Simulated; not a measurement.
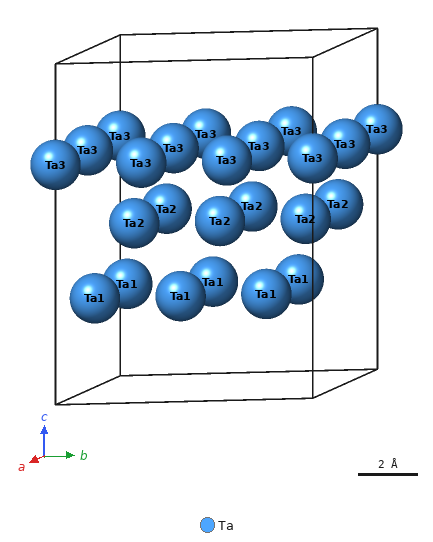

*The structure as given in the input (spheres-only view of the 2 × 3 repeat of the cell, with the vacuum cut short, seen slightly off an axis; atoms are numbered from 1 in the order of the input). An atom can appear more than once, as a periodic image.*

Geometry relaxation of Ta (part 1 of 2)

System: Ta (slab, 3 atoms in the cell).
Method: DFT PBEsol, scalar-relativistic, plane waves, PAW, no spin polarisation.

The structure derives from an entry of the Crystallography Open Database. The input holds or restrains some coordinates. Forces given for the steps count only the free coordinates. Figures and captions count atoms from 1; the log counts them from 0 in places.

Input file:
```yaml
crystal:
  lattice:
    - [2.9525883347, 0.0, 0.0]
    - [-1.4762941674, 2.5570165048, 0.0]
    - [0.0, 0.0, 18.8215565604]
  atoms:
    - { symbol: Ta, position: [0.6666666667, 0.3333333333, 0.3719139795] }
    - { symbol: Ta, position: [0.3333333333, 0.6666666667, 0.5] }
    - { symbol: Ta, position: [0.0, 0.0, 0.6280860205] }
basis:
  ecutwfc: 420
kpoints:
  mp_grid: { grid: [12, 12, 1] }
hamiltonian:
  xc: pbesol
scf:
  occupations: { method: gaussian, width: 0.1 }
output:
  forces: true
  eigenvalues: true
  write_density: true
  write_potential: true
  elf: true
  volumetric_format: npy
relax:
  adjacent_minimum: "off"
  f_tol: 0.03
  max_steps: 50
  constraints: [{ sites: [0] }]
efield:
  axis: 3
  dipole_correction: true
  ramp_width: 0.04
```

Hardware: 1 thread of Intel Xeon @ 2.90GHz (Ice Lake), 32 GiB of memory available, shared host.

Launch command:
```bash
dft run input.yaml --threads 1 --pin off --max-ram 3072MiB --backend cpu --events-out ev --progress --plain --runs-dir out
```

The program's output:
```
Engine: dft, x86_64-unknown-linux-gnu
Pseudopotentials: kind: paw
Pseudopotential: Ta, paw, valence charge 13, recommended cutoff 420 eV (normal), Ta.paw
Functional definition: PBEsol
  exchange = pbesol_x
  correlation = pbesol_c
Crystal: 3 atoms, lattice volume = 142.099 Å³
Basis set: ecut = 420 eV, 2715 PW (Γ), exchange–correlation on 40×40×256 points (8 copies of the dense FFT grid, shifted against one another)
Bands: 24, of which v1, the nominal top of the filled ones, is band 20 counted from 1 (19 counted from 0)
Symmetry: 6 space group operations
k-points: 19 of 144 (time reversal used)
Non-local potential: Ta, projectors of the file, l = 0: 3, l = 1: 2, l = 2: 2, l = 3: 1
PAW form: soft (Blöchl's): semilocal exchange-correlation on the pseudo side does not see the compensation charge
PAW frozen core: Ta, regenerated for the run's functional, and the local potential with it (the file was generated under x = pbe(κ = 0.804, μ = 0.2195149727645171), c = pbe(β = 0.06672455060314922))
PAW one-centre angular grid: Ta, 590 points (default); XC on 64 Gauss nodes
Initial density: superposition of atomic densities (neutral atoms: chi_scale 0, normalization atom), corrected by the library's trained network
Initial wavefunctions: pseudopotential atomic-orbital guess
Functional: x = pbesol(κ = 0.804, μ = 0.12345679012345678), c = pbesol(β = 0.046)
SCF iter   1: F=—  HF=-29416.266651 eV  |F-HF|=—  |Δ(HF+E_count)|=         —  Δρ=3.50e-3  dr2=3.39e-2  ethr=1.77e-3  p=0.000 e·Å  D=5.46e-14 V/Å  ΔV_dip=-0.00 eV  dr2_dipole=7.32e-6  V_vac-E_F(+/−)=5.00/5.00 eV  ⟨swp⟩=6.5  Hψ=2245  notcnv=0
efield: sawtooth ramp at fractional position 0.9800 (placed from the atoms, in the widest stretch of the axis that holds none; the zero of the levels goes with the place), width 0.0400; the density the first Hamiltonian is built on has a dipole p = 0.000 e·Å; the dipole correction subtracts the counter field D = 5.46e-14 V/Å, which shifts the + side's vacuum level by -0.00 eV against the − side's; the planar-averaged density in the ramp window peaks in size at 7.3e-5 e/Å³
preconditioner: auto → LDOS  [metal: Δε(μ)=0.009 eV  Ē_g=3.477 eV  σ=0.100 eV  W_gap=0.05  n_scr=12 (ndim 8)  ℏωp=12.1 eV  f_vac=0.513  D(μ)=5.46/eV (n_scr^D=44)  β→1.0]
SCF iter   2: F=—  HF=-29416.265709 eV  |F-HF|=—  |Δ(HF+E_count)|=   9.41e-4  Δρ=1.07e-3  dr2=1.92e-3  ethr=8.68e-5  p=0.000 e·Å  D=9.87e-5 V/Å  ΔV_dip=-0.00 eV  dr2_dipole=1.07e-5  V_vac-E_F(+/−)=4.93/4.93 eV  ⟨swp⟩=2.0  Hψ=789  notcnv=0  defer=3
SCF iter   3: F=—  HF=-29416.265787 eV  |F-HF|=—  |Δ(HF+E_count)|=   7.77e-5  Δρ=4.49e-4  dr2=5.08e-4  ethr=4.93e-6  p=-0.000 e·Å  D=-2.12e-5 V/Å  ΔV_dip=0.00 eV  dr2_dipole=1.41e-7  V_vac-E_F(+/−)=4.88/4.88 eV  ⟨swp⟩=2.2  Hψ=675  notcnv=0  defer=3
SCF iter   4: F=—  HF=-29416.265701 eV  |F-HF|=—  |Δ(HF+E_count)|=   8.62e-5  Δρ=1.32e-4  dr2=8.26e-5  ethr=1.30e-6  p=0.000 e·Å  D=1.76e-5 V/Å  ΔV_dip=-0.00 eV  dr2_dipole=1.28e-8  V_vac-E_F(+/−)=4.85/4.85 eV  ⟨swp⟩=2.0  Hψ=590  notcnv=0  defer=3
iter 5 did not close the SCF: its close was put off for the readings that it lacked (scf_convergence_deferred on its scf_iter line)
SCF iter   5: F=-29416.265691 eV  HF=-29416.265704 eV  |F-HF|=1.26e-5  |Δ(HF+E_count)|=   3.03e-6  Δρ=5.22e-5  dr2=1.82e-5  ethr=2.12e-7  p=-0.000 e·Å  D=-2.12e-6 V/Å  ΔV_dip=0.00 eV  dr2_dipole=3.83e-8  V_vac-E_F(+/−)=4.83/4.83 eV  ⟨swp⟩=2.5  Hψ=734  notcnv=0  defer=3
SCF iter   6: F=-29416.265704 eV  HF=-29416.265704 eV  |F-HF|=8.28e-8  |Δ(HF+E_count)|=   2.06e-7  Δρ=1.41e-5  dr2=4.91e-7  ethr=4.68e-8  p=0.000 e·Å  D=4.41e-6 V/Å  ΔV_dip=-0.00 eV  dr2_dipole=4.25e-9  V_vac-E_F(+/−)=4.82/4.82 eV  ⟨swp⟩=14.6  Hψ=4616  notcnv=0
SCF 1 converged in 6 iterations: F = -29416.265704 eV  dr2 = 4.91e-7
  greatest PAW one-centre occupation: 1.000 electrons in one spin orbital (limit 2), on the Ta atom at site 2 (counted from 0), in its partial waves of l = 0
relax step   1: F+E_penalty+E_count = -29416.26570399 eV  Δ(F+E_penalty+E_count) = +0.000e0 eV  max|allowed force component| = 1.067e-1 eV/Å  Δτ_max = 0.0000 Å  (6 SCF iters, dr2 threshold 2.25e-5 eV, accepted)
Initial density: handed on by an earlier stage of this run
Initial wavefunctions: those handed on with the density
SCF iter   1: F=—  HF=-29416.285827 eV  |F-HF|=—  |Δ(HF+E_count)|=         —  Δρ=7.39e-3  dr2=1.28e0  ethr=3.10e-3  p=0.000 e·Å  D=5.71e-6 V/Å  ΔV_dip=-0.00 eV  dr2_dipole=5.68e-1  V_vac-E_F(+/−)=4.81/4.81 eV  ⟨swp⟩=4.5  Hψ=1223  notcnv=0  defer=3
efield: sawtooth ramp at fractional position 0.9800 (handed on by an earlier solve), width 0.0400; the density the first Hamiltonian is built on has a dipole p = 0.000 e·Å; the dipole correction subtracts the counter field D = 5.71e-6 V/Å, which shifts the + side's vacuum level by -0.00 eV against the − side's; the planar-averaged density in the ramp window peaks in size at 1.2e-5 e/Å³
preconditioner: auto → LDOS  [metal: Δε(μ)=0.035 eV  Ē_g=3.538 eV  σ=0.100 eV  W_gap=0.19  n_scr=12 (ndim 8)  ℏωp=12.1 eV  f_vac=0.520  D(μ)=4.82/eV (n_scr^D=20)  β→1.0]
SCF iter   2: F=—  HF=-29416.269502 eV  |F-HF|=—  |Δ(HF+E_count)|=   1.63e-2  Δρ=2.07e-3  dr2=6.11e-2  ethr=3.10e-3  p=0.008 e·Å  D=9.73e-3 V/Å  ΔV_dip=-0.18 eV  dr2_dipole=3.06e-2  V_vac-E_F(+/−)=4.62/4.80 eV  ⟨swp⟩=1.4  Hψ=615  notcnv=0  defer=1
SCF iter   3: F=—  HF=-29416.264337 eV  |F-HF|=—  |Δ(HF+E_count)|=   5.17e-3  Δρ=7.84e-4  dr2=4.32e-3  ethr=1.57e-4  p=0.002 e·Å  D=2.80e-3 V/Å  ΔV_dip=-0.05 eV  dr2_dipole=2.53e-4  V_vac-E_F(+/−)=4.74/4.79 eV  ⟨swp⟩=2.0  Hψ=629  notcnv=0  defer=1
SCF iter   4: F=—  HF=-29416.263857 eV  |F-HF|=—  |Δ(HF+E_count)|=   4.81e-4  Δρ=2.64e-4  dr2=3.48e-4  ethr=1.11e-5  p=0.002 e·Å  D=2.67e-3 V/Å  ΔV_dip=-0.05 eV  dr2_dipole=1.09e-4  V_vac-E_F(+/−)=4.73/4.78 eV  ⟨swp⟩=2.2  Hψ=778  notcnv=0  defer=1
SCF iter   5: F=—  HF=-29416.263833 eV  |F-HF|=—  |Δ(HF+E_count)|=   2.37e-5  Δρ=8.97e-5  dr2=4.86e-5  ethr=8.93e-7  p=0.001 e·Å  D=1.22e-3 V/Å  ΔV_dip=-0.02 eV  dr2_dipole=1.09e-6  V_vac-E_F(+/−)=4.75/4.78 eV  ⟨swp⟩=2.3  Hψ=659  notcnv=0  defer=1
SCF iter   6: F=—  HF=-29416.263819 eV  |F-HF|=—  |Δ(HF+E_count)|=   1.38e-5  Δρ=3.44e-5  dr2=1.08e-5  ethr=1.25e-7  p=0.000 e·Å  D=6.35e-4 V/Å  ΔV_dip=-0.01 eV  dr2_dipole=2.46e-7  V_vac-E_F(+/−)=4.76/4.78 eV  ⟨swp⟩=2.2  Hψ=615  notcnv=0  defer=1
SCF iter   7: F=—  HF=-29416.263819 eV  |F-HF|=—  |Δ(HF+E_count)|=   7.81e-9  Δρ=7.82e-6  dr2=3.50e-7  ethr=2.77e-8  p=0.000 e·Å  D=2.73e-4 V/Å  ΔV_dip=-0.01 eV  dr2_dipole=9.87e-8  V_vac-E_F(+/−)=4.77/4.77 eV  ⟨swp⟩=2.0  Hψ=543  notcnv=0  defer=1
SCF iter   8: F=-29416.263819 eV  HF=-29416.263819 eV  |F-HF|=2.19e-8  |Δ(HF+E_count)|=   1.02e-7  Δρ=2.72e-6  dr2=3.13e-8  ethr=2.56e-10  p=0.000 e·Å  D=2.03e-4 V/Å  ΔV_dip=-0.00 eV  dr2_dipole=1.46e-8  V_vac-E_F(+/−)=4.77/4.77 eV  ⟨swp⟩=15.2  Hψ=4176  notcnv=0
SCF 2 converged in 8 iterations: F = -29416.263819 eV  dr2 = 3.13e-8
  greatest PAW one-centre occupation: 1.000 electrons in one spin orbital (limit 2), on the Ta atom at site 1 (counted from 0), in its partial waves of l = 0
relax step   2: F+E_penalty+E_count = -29416.26381916 eV  Δ(F+E_penalty+E_count) = +1.885e-3 eV  max|allowed force component| = 1.601e-1 eV/Å  Δτ_max = 0.1078 Å  (8 SCF iters, rejected (line search))
iter 1 solved again at ethr=6.49e-4 eV; its pass at ethr=3.10e-3 eV (dr2=2.53e-1 eV) is discarded
SCF iter   1: F=—  HF=-29416.275839 eV  |F-HF|=—  |Δ(HF+E_count)|=         —  Δρ=3.92e-3  dr2=3.09e-1  ethr=6.49e-4  p=0.000 e·Å  D=2.03e-4 V/Å  ΔV_dip=-0.00 eV  dr2_dipole=1.27e-1  V_vac-E_F(+/−)=4.78/4.78 eV  ⟨swp⟩=1.0  Hψ=1682  notcnv=0  defer=2
efield: sawtooth ramp at fractional position 0.9800 (handed on by an earlier solve), width 0.0400; the density the first Hamiltonian is built on has a dipole p = 0.000 e·Å; the dipole correction subtracts the counter field D = 2.03e-4 V/Å, which shifts the + side's vacuum level by -0.00 eV against the − side's; the planar-averaged density in the ramp window peaks in size at 1.6e-5 e/Å³
eigensolver tolerance schedule calibrated: the retry pair's looser diagonalisation under-reported the residual by θ = 0.18 (0.27/decade); ethr = c·dr2/N_el runs at the constant in force after the calibration composes with the one it found (an armed cap, an earlier calibration), c = 1.4e-2
preconditioner: auto → LDOS  [metal: Δε(μ)=0.012 eV  Ē_g=3.487 eV  σ=0.100 eV  W_gap=0.07  n_scr=12 (ndim 8)  ℏωp=12.1 eV  f_vac=0.518  D(μ)=5.18/eV (n_scr^D=44)  β→1.0]
SCF iter   2: F=—  HF=-29416.269019 eV  |F-HF|=—  |Δ(HF+E_count)|=   6.82e-3  Δρ=1.09e-3  dr2=9.03e-3  ethr=1.12e-4  p=-0.002 e·Å  D=-2.85e-3 V/Å  ΔV_dip=0.05 eV  dr2_dipole=1.56e-3  V_vac-E_F(+/−)=4.85/4.80 eV  ⟨swp⟩=2.1  Hψ=603  notcnv=0  defer=2
SCF iter   3: F=—  HF=-29416.268493 eV  |F-HF|=—  |Δ(HF+E_count)|=   5.26e-4  Δρ=5.38e-4  dr2=2.46e-3  ethr=3.27e-6  p=-0.001 e·Å  D=-6.87e-4 V/Å  ΔV_dip=0.01 eV  dr2_dipole=2.08e-4  V_vac-E_F(+/−)=4.81/4.79 eV  ⟨swp⟩=3.1  Hψ=929  notcnv=0  defer=2
SCF iter   4: F=—  HF=-29416.268254 eV  |F-HF|=—  |Δ(HF+E_count)|=   2.40e-4  Δρ=1.21e-4  dr2=1.37e-4  ethr=8.92e-7  p=-0.001 e·Å  D=-8.18e-4 V/Å  ΔV_dip=0.02 eV  dr2_dipole=7.49e-6  V_vac-E_F(+/−)=4.81/4.79 eV  ⟨swp⟩=2.0  Hψ=763  notcnv=0  defer=2
SCF iter   5: F=—  HF=-29416.268252 eV  |F-HF|=—  |Δ(HF+E_count)|=   2.39e-6  Δρ=3.83e-5  dr2=6.53e-6  ethr=4.96e-8  p=-0.000 e·Å  D=-4.10e-4 V/Å  ΔV_dip=0.01 eV  dr2_dipole=1.45e-8  V_vac-E_F(+/−)=4.80/4.80 eV  ⟨swp⟩=3.3  Hψ=952  notcnv=0  defer=2
SCF iter   6: F=—  HF=-29416.268250 eV  |F-HF|=—  |Δ(HF+E_count)|=   1.71e-6  Δρ=1.05e-5  dr2=9.09e-7  ethr=2.37e-9  p=-0.000 e·Å  D=-2.24e-4 V/Å  ΔV_dip=0.00 eV  dr2_dipole=4.77e-7  V_vac-E_F(+/−)=4.80/4.80 eV  ⟨swp⟩=3.1  Hψ=904  notcnv=0  defer=2
SCF iter   7: F=—  HF=-29416.268250 eV  |F-HF|=—  |Δ(HF+E_count)|=   2.37e-8  Δρ=4.36e-6  dr2=1.03e-7  ethr=3.29e-10  p=-0.000 e·Å  D=-9.31e-5 V/Å  ΔV_dip=0.00 eV  dr2_dipole=5.70e-9  V_vac-E_F(+/−)=4.80/4.80 eV  ⟨swp⟩=2.5  Hψ=801  notcnv=0  defer=2
SCF iter   8: F=-29416.268250 eV  HF=-29416.268250 eV  |F-HF|=1.76e-8  |Δ(HF+E_count)|=   7.71e-9  Δρ=1.29e-6  dr2=1.70e-8  ethr=3.62e-11  p=-0.000 e·Å  D=-3.84e-5 V/Å  ΔV_dip=0.00 eV  dr2_dipole=3.78e-9  V_vac-E_F(+/−)=4.80/4.80 eV  ⟨swp⟩=14.3  Hψ=3819  notcnv=0
SCF 3 converged in 8 iterations: F = -29416.268250 eV  dr2 = 1.70e-8
  greatest PAW one-centre occupation: 1.000 electrons in one spin orbital (limit 2), on the Ta atom at site 0 (counted from 0), in its partial waves of l = 0
relax step   3: F+E_penalty+E_count = -29416.26824985 eV  Δ(F+E_penalty+E_count) = -2.546e-3 eV  max|allowed force component| = 3.795e-3 eV/Å  Δτ_max = 0.0473 Å  (8 SCF iters, accepted)
```

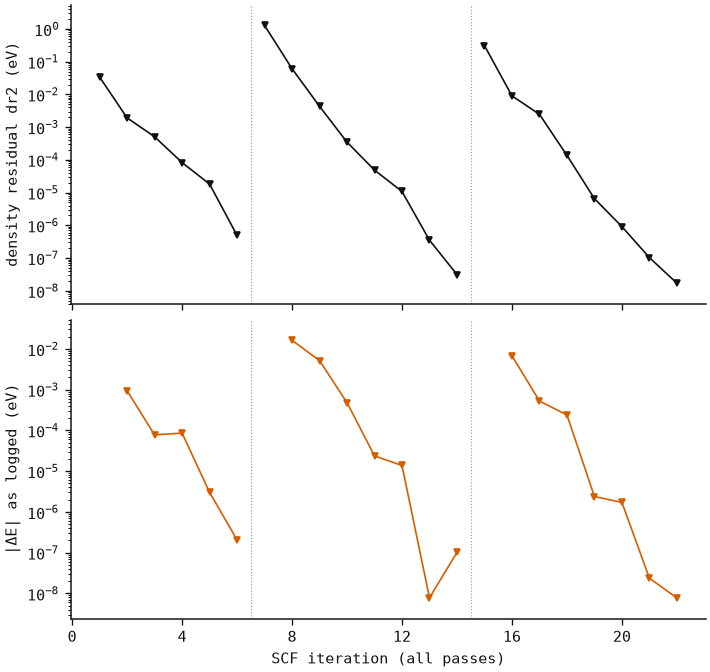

*Convergence of the self-consistent field: density residual dr2 and size of the energy change against the SCF iteration. The dotted lines part the SCF passes of the relaxation: geometry steps, rejected trials and re-solves on a re-selected basis.*

The passes take 6, 8 and 8 iterations.

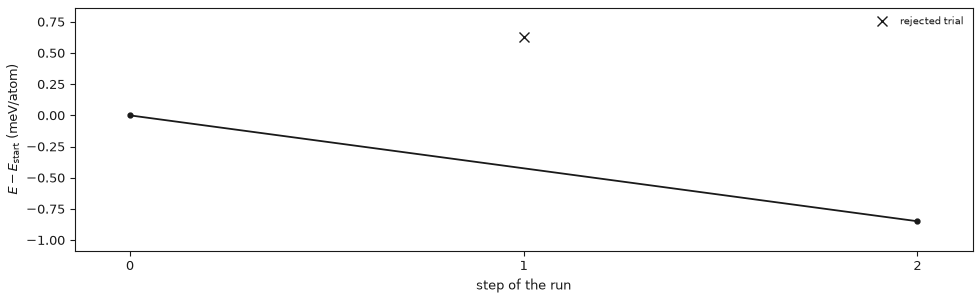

*Progress of the restrained relaxation, step by step (the first geometry is step 0 here and step 1 in the log).*

The PBEsol relaxation behind this (3 atoms in its input) took 22 s (wall time) on one thread of Intel Xeon Platinum 8375C (Ice Lake). The machine was shared, so the time is rough. The program was a development build.
